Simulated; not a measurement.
# One crystal, many levels of theory: HfS2 (layers cut from the bulk crystal)

What gap does each level of theory give for HfS2 (layers cut from the bulk crystal), and in what time?

Method: density functionals, hybrids and G0W0, plane waves, PAW.

### 1. The starting structure

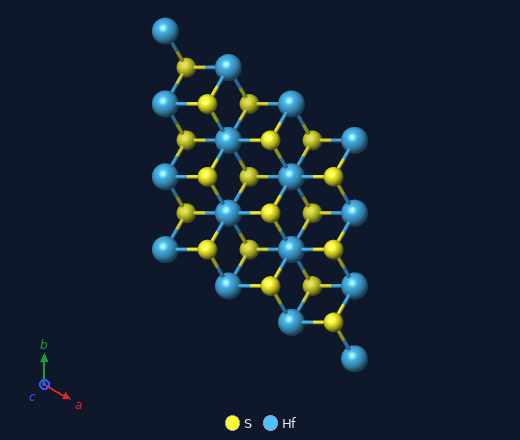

The cell as given, from above (sulfur yellow, hafnium blue). 3×3×1 cells are drawn. Some periodic images of atoms are drawn too.

The cell holds 3 atoms: 2 S and 1 Hf. Its edges and angles: a = 3.623 Å, b = 3.623 Å, c = 29.000 Å, α = 90.0°, β = 90.0°, γ = 120.0°. It derives from HfS2. Vacuum lies along c.

The structure was relaxed with PBE-D3(BJ). At the settings of the band run the largest force is still 0.07 eV/Å. The runs that relaxed it are not among those shown. Spin-orbit coupling is left out unless a step names it. The Coulomb interaction is cut off across the vacuum.

The logs state that the PAW files were generated under PBE.

### 2. PBE on the 6×6×1 mesh

Levels along a band path and on the mesh show where this functional puts the band edges.

This step: DFT, PBE, plane waves, PAW; PAW set soft_1.

File input.yaml:

```yaml
crystal:
  lattice:
    - [3.6230536076, 0.0, 0.0]
    - [-1.8115268038, 3.1376564635, 0.0]
    - [0.0, 0.0, 29.0]
  atoms:
    - { symbol: S, position: [0.3333333333, 0.6666666667, 0.4498966028] }
    - { symbol: Hf, position: [0.0, 0.0, 0.5] }
    - { symbol: S, position: [0.6666666667, 0.3333333333, 0.5501033972] }
  periodic: [true, true, false]
kpoints:
  mp_grid: { grid: [6, 6, 1] }
  band_path:
    path:
      - [0, 0, 0]
      - [0.5, 0, 0]
      - [0.3333333333333, 0.3333333333333, 0]
      - [0, 0, 0]
    npoints: 10
hamiltonian:
  xc: pbe
  pseudopotentials: { kind: paw, paw: { folder: soft_1 } }
scf:
  occupations: { method: fermi_dirac, width: 0.02 }
  n_extra_bands: 5
output:
  eigenvalues: true
  forces: true
  stress: true
  write_density: true
  write_potential: true
  elf: true
  volumetric_format: npy
```

Launch:

```
$ dft run input.yaml --threads 4 --pin off --max-ram 17510MiB --backend cpu --events-out ev --progress --plain --runs-dir out
```

Numbers of over 12 decimals in the logs are rounded to 6 here.

Output:

```text
scf.n_extra_bands = 5 over 19 filled bands (N_el = 38.0): the run solves 24 bands
Engine: dft, aarch64-unknown-linux-gnu
Pseudopotentials: kind: paw
Pseudopotential: S, paw, valence charge 6, recommended cutoff 420 eV (normal), soft_1/S.paw
Pseudopotential: Hf, paw, valence charge 26, recommended cutoff 420 eV (normal), soft_1/Hf.paw
Functional definition: PBE
  parameter kappa = 0.804
  parameter beta = 0.066725
  exchange = pbe_x(kappa = kappa, mu = beta*pi^2/3)
  correlation = pbe_c(beta = beta)
Crystal: 3 atoms, lattice volume = 329.669 Å³
Basis set: ecut = 420 eV, 6337 PW (Γ), exchange–correlation on 50×50×400 points (8 copies of the dense FFT grid, shifted against one another)
Bands: 24, of which v1, the nominal top of the filled ones, is band 19 counted from 1 (18 counted from 0)
Symmetry: 12 space group operations
Space group: P-3m1 (ITA 164), of the structure as read, at distance tolerance 6.9e-5 Å
k-points: 7 of 36
Non-local potential: S, projectors of the file, l = 0: 2, l = 1: 2, l = 2: 1
Non-local potential: Hf, projectors of the file, l = 0: 3, l = 1: 2, l = 2: 2, l = 3: 3
PAW form: soft (Blöchl's): semilocal exchange-correlation on the pseudo side does not see the compensation charge
PAW one-centre angular grid: S, 110 points (default); XC on 64 Gauss nodes
PAW one-centre angular grid: Hf, 590 points (default); XC on 64 Gauss nodes
Initial density: superposition of atomic densities (neutral atoms: chi_scale 0, normalization atom)
Initial wavefunctions: pseudopotential atomic-orbital guess
Functional: x = pbe(κ = 0.804, μ = 0.219515), c = pbe(β = 0.066725)
SCF iter   1: F=—  HF=-17531.937577 eV  |F-HF|=—  |Δ(HF+E_count)|=         —  Δρ=2.41e-2  dr2=3.10e0  ethr=3.10e-3  ⟨swp⟩=16.1  Hψ=1411  notcnv=0
preconditioner: auto → none  [insulator: Δε(μ)=2.187 eV  Ē_g=12.020 eV  σ=0.020 eV  W_gap=1.00  n_scr=16 (ndim 8)  ℏωp=11.2 eV  f_vac=0.769  D(μ)=0.00/eV (n_scr^D=0)  ε∞_Penn≈1.9]
SCF iter   2: F=—  HF=-17531.270056 eV  |F-HF|=—  |Δ(HF+E_count)|=   6.68e-1  Δρ=1.31e-2  dr2=1.16e0  ethr=3.10e-3  ⟨swp⟩=4.0  Hψ=458  notcnv=0  defer=7
SCF iter   3: F=—  HF=-17531.074970 eV  |F-HF|=—  |Δ(HF+E_count)|=   1.95e-1  Δρ=6.41e-3  dr2=2.62e-1  ethr=3.06e-3  ⟨swp⟩=4.6  Hψ=416  notcnv=0  defer=7
SCF iter   4: F=—  HF=-17531.030607 eV  |F-HF|=—  |Δ(HF+E_count)|=   4.44e-2  Δρ=3.20e-3  dr2=2.78e-2  ethr=6.89e-4  ⟨swp⟩=3.3  Hψ=338  notcnv=0  defer=7
SCF iter   5: F=—  HF=-17531.033317 eV  |F-HF|=—  |Δ(HF+E_count)|=   2.71e-3  Δρ=8.93e-4  dr2=1.63e-3  ethr=7.32e-5  ⟨swp⟩=4.0  Hψ=412  notcnv=0  defer=7
SCF iter   6: F=—  HF=-17531.032674 eV  |F-HF|=—  |Δ(HF+E_count)|=   6.43e-4  Δρ=3.01e-4  dr2=4.82e-4  ethr=4.28e-6  ⟨swp⟩=2.6  Hψ=319  notcnv=0  defer=7
SCF iter   7: F=—  HF=-17531.032573 eV  |F-HF|=—  |Δ(HF+E_count)|=   1.01e-4  Δρ=4.11e-5  dr2=5.85e-6  ethr=1.27e-6  ⟨swp⟩=3.0  Hψ=350  notcnv=0  defer=7
SCF iter   8: F=—  HF=-17531.032623 eV  |F-HF|=—  |Δ(HF+E_count)|=   5.00e-5  Δρ=1.05e-5  dr2=3.63e-7  ethr=1.54e-8  ⟨swp⟩=3.4  Hψ=405  notcnv=0  defer=6
SCF iter   9: F=—  HF=-17531.032623 eV  |F-HF|=—  |Δ(HF+E_count)|=   9.09e-8  Δρ=7.13e-6  dr2=4.20e-7  ethr=2.63e-10  ⟨swp⟩=27.0  Hψ=2097  notcnv=0
SCF iter  10: F=-17531.032623 eV  HF=-17531.032623 eV  |F-HF|=1.27e-9  |Δ(HF+E_count)|=   8.74e-8  Δρ=5.25e-7  dr2=1.12e-9  ethr=2.63e-10  ⟨swp⟩=11.7  Hψ=1656  notcnv=0
SCF 1 converged in 10 iterations: F = -17531.032623 eV  dr2 = 1.12e-9
[...]
NSCF: frozen V_eff on 31 k-points
WARN: The input density's exchange-correlation potential varies sharply where the density is thin. Do not read a vacuum level from v_tot or v_xc, or from such a field of the output density. On a cell that repeats whose density bears no net charge and no dipole along the vacuum's axis use v_es (v_loc + v_h of the components); under efield.dipole_correction with no amplitude use v_es + v_field, which holds any external [...]
SCF converged after 10 iterations
Free energy (F): -17531.032623 eV
Harris-Foulkes:  -17531.032623 eV  (|F-HF|=1.27e-9)
Internal energy: -17531.032623 eV  (E = F + TS)
E sigma→0 (E₀):  -17531.032623 eV
Fermi energy:    -5.736758 eV
--- Per-component energies (eV) ---
  E_band       = -790.109247
  E_kinetic    = 615.928056
  E_local      = -78347.938553  (includes V_loc(G=0)·N_el)
  E_nonlocal   = 130.046555
  E_hartree    = 38655.011392
  E_xc         = -443.776919
  E_vxc        = -419.365345  (∫ρ·V_xc dr)
  E_paw        = -8914.797872  (= ΣΔE_a)
  E_vpaw       = -78.808834  (= ΣTr[D̂ρ^β])
  E_aug_tail   = 0.000081  (compensation charges beyond the density's cutoff)
  E_ewald      = 30774.494638
  E_smearing   = -0.000000  (= −TS)
  E_closure    = -0.000000  (closes the sum)
  Σ components = -17531.032623   (vs F -17531.032623, Δ=0.00e0)
--- Forces (eV/Å), atoms counted from 1 ---
  atom   1  S     -0.00000000    -0.00000000    -0.06809637
  atom   2  Hf    -0.00000000    -0.00000000     0.00000000
  atom   3  S     -0.00000000     0.00000000     0.06809637
  max |Σ_I F_I| component: 1.85e-17 eV/Å
--- 2D stress c σ (N/m, compression-positive) ---
        1.031413       0.000000       0.000000
        0.000000       1.031413       0.000000
        0.000000       0.000000       0.000000
  P = ½ c Tr σ = 1.0314 N/m
--- Band table (eV; the first three rows and the last of 7) ---
  k-point 0: bands = [... 15 lower, -8.9669, -7.2543, -6.3431, -6.3431, -4.2921, -4.2921, -3.5772, -1.0358, ... 1 higher]
  k-point 1: bands = [... 15 lower, -8.8209, -7.8629, -6.9300, -6.8542, -4.4299, -3.5168, -3.0534, -1.4632, ... 1 higher]
  k-point 2: bands = [... 15 lower, -8.8874, -8.7050, -7.3870, -7.2489, -4.9391, -2.6043, -2.3754, -0.6305, ... 1 higher]
  k-point 6: bands = [... 15 lower, -9.7974, -8.2327, -8.2327, -8.1520, -3.5385, -2.7310, -2.7310, -0.4134, ... 1 higher]
```

Run time: 2.6 s. Hardware: 4 threads of Arm Neoverse V2, shared host; peak memory 0.58 GiB; 9.4 s of CPU time.

This step gave:

```
filled bands                    : 19
gap                             : 1.221 eV
valence top at                  : Γ
conduction bottom at            : M
least direct gap                : 2.051 eV
cell height                     : 29.00 Å
thickness between outer atoms   : 2.906 Å
ionisation potential (top face) : 6.343 eV
electron affinity (top face)    : 5.122 eV
```

Over mesh and path the gap is 1.221 eV, from k = Γ to k = (0.500, 0.000, 0.000). The least direct gap found is 2.051 eV, at k = Γ. The program's warnings for this run: xc potential rough in thin density.

### 3. PBE+SOC on the 6×6×1 mesh

This run has two-component orbitals with spin-orbit coupling.

This step: DFT, PBE with spin-orbit coupling, plane waves, PAW; PAW set soft_1.

input.yaml, the sections that differ from step 2:

```yaml
kpoints:
  mp_grid: { grid: [6, 6, 1] }
  band_path:
    path: [[0.0, 0.0, 0.0], [0.5, 0.0, 0.0], [0.3333333333, 0.3333333333, 0.0]]
    npoints: 1
hamiltonian:
  xc: pbe
  pseudopotentials: { kind: paw_fr, paw: { folder: soft_1 } }
scf:
  occupations: { method: fermi_dirac, width: 0.02 }
  n_extra_bands: 10
magnetization:
  noncollinear: true
  spin_orbit: true
# crystal, output: as in step 2
```

Output:

```text
[...]
non-collinear run that drives no moment, with spin-orbit: no starting moment large enough to seed its density (crystal.atoms[].spin), no starting occupations that ask for one, no magnetisation constraint and no magnetic field, so the semilocal B_xc is pinned to zero
Crystal: 3 atoms, lattice volume = 329.669 Å³
Basis set: ecut = 420 eV, 6337 PW (Γ), exchange–correlation on 50×50×400 points (8 copies of the dense FFT grid, shifted against one another)
Bands: 48, of which v1, the nominal top of the filled ones, is band 38 counted from 1 (37 counted from 0)
Symmetry: 12 space group operations + 12 with time reversal
[...]
k-points: 7 of 36
Projection manifold: j_resolved (fully-relativistic pseudo-atomic orbitals)
[...]
Fermi energy:    -5.706969 eV
[...]
--- Forces (eV/Å), atoms counted from 1 ---
  atom   1  S     -0.00000000    -0.00000000    -0.05553407
  atom   2  Hf     0.00000000     0.00000000     0.00000000
  atom   3  S     -0.00000000     0.00000000     0.05553407
  max |Σ_I F_I| component: 9.25e-18 eV/Å
--- 2D stress c σ (N/m, compression-positive) ---
        0.936589       0.000000       0.000000
       -0.000000       0.936589       0.000000
        0.000000       0.000000       0.000000
  P = ½ c Tr σ = 0.9366 N/m
--- Band table (eV; the first three rows and the last of 7) ---
  k-point 0: bands = [... 34 lower, -6.4093, -6.4093, -6.2755, -6.2755, -4.3147, -4.3147, -4.2811, -4.2811, ... 6 higher]
  k-point 1: bands = [... 34 lower, -6.9628, -6.9628, -6.8178, -6.8178, -4.4279, -4.4279, -3.5316, -3.5316, ... 6 higher]
  k-point 2: bands = [... 34 lower, -7.4224, -7.4224, -7.2126, -7.2126, -4.9329, -4.9329, -2.6433, -2.6433, ... 6 higher]
  k-point 6: bands = [... 34 lower, -8.2242, -8.2242, -8.1211, -8.1211, -3.5437, -3.5437, -2.8381, -2.8381, ... 6 higher]
[key lines of the parts left out:]
SCF converged after 9 iterations
Magnetization: |M| = 0.0000 μB,  M = (+0.0000, +0.0000, +0.0000) μB
Free energy (F): -17549.687251 eV
```

Run time: 10 s. Hardware: 4 threads; peak memory 1.3 GiB.

This step gave:

- gap: 1.159 eV
- valence top at: Γ
- conduction bottom at: M
- least direct gap: 1.961 eV
- cell height: 29.00 Å
- thickness between outer atoms: 2.906 Å
- ionisation potential (top face): 6.275 eV
- electron affinity (top face): 5.116 eV

Over mesh and listed points the gap is 1.159 eV, from k = Γ to k = (0.500, 0.000, 0.000). The least direct gap found is 1.961 eV, at k = Γ. PBE+SOC against PBE: 1.159 − 1.221 = −0.062 eV, with the same mesh, set of files (read in its fully relativistic form for the spin-orbit run) and cutoff, and both edges at the same k points. The spin-orbit run sees mesh and listed points alone, so its gap is an upper bound: the coupling can move an edge off these points, and the change over the zone, its sign included where it is small, is not known.

### 4. HSE06 on the 6×6×1 mesh

HSE06 mixes in a quarter of exact exchange at short range.

This step: DFT, HSE06, plane waves, PAW; PAW set soft_1.

input.yaml, the sections that differ from step 3:

```yaml
hamiltonian:
  xc: hse06
  pseudopotentials: { kind: paw, paw: { folder: soft_1 } }
scf:
  occupations: { method: fixed }
  n_extra_bands: 5
output:
  eigenvalues: true
# crystal, kpoints: as in step 3
# magnetization: removed
```

Output:

```text
[...]
davidson cushion auto → on  (no smearing: the cushion is to keep the highest requested band from converging to the state above it; pin scf.eigensolver.cushion to override)
Crystal: 3 atoms, lattice volume = 329.669 Å³
Basis set: ecut = 420 eV, 6337 PW (Γ)
Bands: 24, of which v1, the nominal top of the filled ones, is band 19 counted from 1 (18 counted from 0)
[... 1 set-up line as in the run before ...]
[...]
k-points: 7 of 36
[...]
k-point 0: bands = [... 15 lower, -9.8895, -7.9737, -6.9936, -6.9936, -3.9795, -3.9795, -3.1797, -0.7689, ... 1 higher]
  k-point 1: bands = [... 15 lower, -9.7385, -8.6127, -7.6026, -7.5517, -4.1531, -3.1514, -2.6451, -1.1226, ... 1 higher]
  k-point 2: bands = [... 15 lower, -9.7823, -9.6137, -8.1512, -7.9925, -4.7207, -2.1197, -1.8939, -0.2455, ... 1 higher]
  k-point 6: bands = [... 15 lower, -10.8078, -9.0860, -9.0860, -9.0386, -3.1514, -2.2879, -2.2879, 0.0199, ... 1 higher]
  the weakly bound empty levels are not read free of the cell's end (exact_exchange)
[key lines of the parts left out:]
Free energy (F): -17532.677998 eV
Fermi energy:    -6.993614 eV
```

Run time: 39 s. Hardware: 4 threads; peak memory 4.1 GiB.

This step gave:

```yaml
gap: 2.060 eV
valence_top_at: Γ
conduction_bottom_at: M
least_direct_gap: 3.014 eV
ionisation_potential_top_face: 6.994 eV
electron_affinity_top_face: 4.934 eV
exact_exchange_fraction: 0.25
```

Over mesh and listed points the gap is 2.060 eV, from k = Γ to k = (0.500, 0.000, 0.000). The least direct gap found is 3.014 eV, at k = Γ. HSE06 against PBE: 2.060 − 1.221 = +0.839 eV, with the same mesh, files and cutoff, and both edges at the same k points.

### 5. G0W0@PBE, 6×6×1 mesh, 264 empty bands, screening to 50 eV, PAW set soft_1 files

G0W0 replaces the xc potential by a self-energy built once from the orbitals of the start. Levels are corrected in the window of bands that the input names, at points of the mesh.

This step: G0W0 on PBE, plane waves, PAW; PAW set soft_1.

Edit input.yaml of step 4 so:

```diff
@@ -12,7 +12,4 @@
   mp_grid: { grid: [6, 6, 1] }
-  band_path:
-    path: [[0.0, 0.0, 0.0], [0.5, 0.0, 0.0], [0.3333333333, 0.3333333333, 0.0]]
-    npoints: 1
 hamiltonian:
-  xc: hse06
+  xc: pbe
   pseudopotentials: { kind: paw, paw: { folder: soft_1 } }
@@ -20,4 +17,8 @@
   occupations: { method: fixed }
-  n_extra_bands: 5
-output:
-  eigenvalues: true
+  convergence: { dr2_threshold: 1.0e-10 }
+gw:
+  n_empty_bands: 264
+  ecut_chi: 50.0
+  qp_bands: [v2, c2]
+  qp_kpoints: band_edges
+  screening: { model: contour_deformation }
```

Output:

```text
[...]
Crystal: 3 atoms, lattice volume = 329.669 Å³
Basis set: ecut = 420 eV, 6337 PW (Γ)
Bands: 23, of which v1, the nominal top of the filled ones, is band 19 counted from 1 (18 counted from 0)
[... 1 set-up line as in the run before ...]
[...]
k-points: 7 of 36
[...]
1    21     -3.5168   -11.2150    -4.4024   -16.5166  0.7230    -2.5790    -2.6176  root
[...]
6    18     -8.2326   -18.3705     2.7847   -15.1564  0.6833    -8.6704    -8.6620  root
     6    19     -8.1520   -18.1466     2.8783   -14.7260  0.7011    -8.7069    -8.6943  root
     6    20     -3.5384   -10.2879    -4.6562   -15.8169  0.7303    -2.6281    -2.6656  root
     6    21     -2.7309   -10.9506    -4.7054   -16.5585  0.7062    -1.7935    -1.8284  root
[key lines of the parts left out:]
SCF converged after 12 iterations
Free energy (F): -17531.032644 eV
Fermi energy:    -6.343030 eV
```

It took 48 s on 4 threads; peak memory 1.6 GiB; 3.1 min of CPU time.

This step gave:

```
bands summed                                    : 283
plane waves in the screening matrix             : 249
G0W0 gap over the corrected points              : 2.331 eV
k of the valence top                            : 0, 0, 0
k of the conduction bottom                      : 0, -0.5, 0
starting gap on the mesh                        : 1.221 eV
Z at the valence top                            : 0.7332
Z at the conduction bottom                      : 0.7415
least direct G0W0 gap over the corrected points : 3.284 eV
```

Over all 7 irreducible mesh points the G0W0 gap is 2.331 eV, from k = Γ to k = (0.000, -0.500, 0.000). The PBE gap of this run on the mesh is 1.221 eV. The two states that bound the G0W0 gap lie that far apart at the start, so the correction of the gap is 2.331 − 1.221 = +1.110 eV.

### 6. The ladder

Each gap is the least one over the points named; times are wall times on shared hosts, not benchmarks. A G0W0 time includes the run's own self-consistent start. Runs with listed points see these and the mesh alone, so an edge that moves elsewhere is missed. Rows marked * are further runs, not shown as steps, whose inputs differ from the G0W0 step on the same start in the columns given; solver thresholds can differ too. Symmetry makes (0.500, 0.000, 0.000) and (0.000, -0.500, 0.000) one point.

| level | mesh | files, cutoff | bands summed, screening | points | gap (eV) | valence top | conduction bottom | least direct gap (eV) | time |
| --- | --- | --- | --- | --- | --- | --- | --- | --- | --- |
| PBE | 6×6×1 | soft_1 PAW, 420 eV | - | mesh and path | 1.221 | Γ | (0.500, 0.000, 0.000) | 2.051 | 2.6 s |
| PBE+SOC | 6×6×1 | soft_1 PAW, 420 eV | - | mesh and listed points | 1.159 | Γ | (0.500, 0.000, 0.000) | 1.961 | 10 s |
| HSE06 | 6×6×1 | soft_1 PAW, 420 eV | - | mesh and listed points | 2.060 | Γ | (0.500, 0.000, 0.000) | 3.014 | 39 s |
| G0W0@PBE* | 6×6×1 | soft_1 PAW, 420 eV | 129, 28 eV | all 7 irreducible mesh points | 2.319 | Γ | (0.000, -0.500, 0.000) | 3.303 | 17 s |
| G0W0@PBE | 6×6×1 | soft_1 PAW, 420 eV | 283, 50 eV | all 7 irreducible mesh points | 2.331 | Γ | (0.000, -0.500, 0.000) | 3.284 | 48 s |

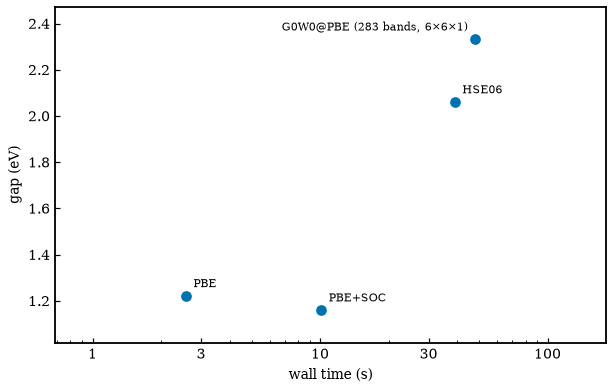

Gap against wall time for the runs shown as steps.

### 7. Results

```json
{
 "PBE, over mesh and path": "1.221 eV",
 "PBE+SOC, over mesh and listed points": "1.159 eV",
 "HSE06, over mesh and listed points": "2.060 eV",
 "G0W0@PBE (283 bands, 6×6×1), over all 7 irreducible mesh points": "2.331 eV",
 "known limits": "finite bands, screening cutoff and k mesh; no spin-orbit coupling in G0W0; screening cutoff under 40 eV in some runs"
}
```

**Reading.** The rows run from 1.159 eV (PBE+SOC) to 2.331 eV (G0W0@PBE (283 bands, 6×6×1)). They differ in bands and screening cutoff of G0W0 and the points over which the gap was sought as well as in level, so only pairs that share these are like for like. PBE+SOC against PBE: 1.159 − 1.221 = −0.062 eV, with the same mesh, set of files (read in its fully relativistic form for the spin-orbit run) and cutoff, and both edges at the same k points. The spin-orbit run sees mesh and listed points alone, so its gap is an upper bound: the coupling can move an edge off these points, and the change over the zone, its sign included where it is small, is not known. HSE06 against PBE: 2.060 − 1.221 = +0.839 eV, with the same mesh, files and cutoff, and both edges at the same k points. G0W0@PBE (283 bands, 6×6×1) moves the gap of its own start on the mesh by 2.331 − 1.221 = +1.110 eV, between the same two levels. Both edges that PBE shows over mesh and path lie at k points where levels were corrected. Levels at other points were not corrected, so a lower G0W0 gap elsewhere in the zone is not ruled out. What spin-orbit coupling does to the G0W0 levels was not computed, so no sum with the G0W0 gap is formed. For G0W0@PBE: from 129 bands and 28 eV to 283 bands and 50 eV the gap moves by 2.331 − 2.319 = +0.012 eV; bands and screening cutoff rise together, so their parts are not told apart. Two runs can't test a law of convergence, so the limit is not known. The G0W0 runs are scalar-relativistic. No pair of G0W0 runs that differ in the mesh alone is shown (6×6×1 is a supercell whose nearest images lie 22 Å apart), so the error from the mesh is not known here. G0W0 is shown with one set of atomic data (soft_1 PAW), so the error from the files is not known here. A screening cutoff under 40 eV is crude: G0W0@PBE with 129 bands at 28 eV.

[Paths, hosts, dates, memory and timing lines, banners, echoed tables and standing remarks are left out of the program output.]

[Logs are printed without paths, hosts, clocks, repeated set-up lines and the standing remarks that a program may print on its own settings, such as how far it seeks lower states.]

[Runs of the session that timed out or met a known fault of the program may be left out.]

[Cells called generated may have been cut or substituted from an entry of the Crystallography Open Database or the Materials Project.]

[Hosts, paths, dates, database ids (printed as entryN), source tags and the programs' standing remarks are cut or masked in the printed files.]
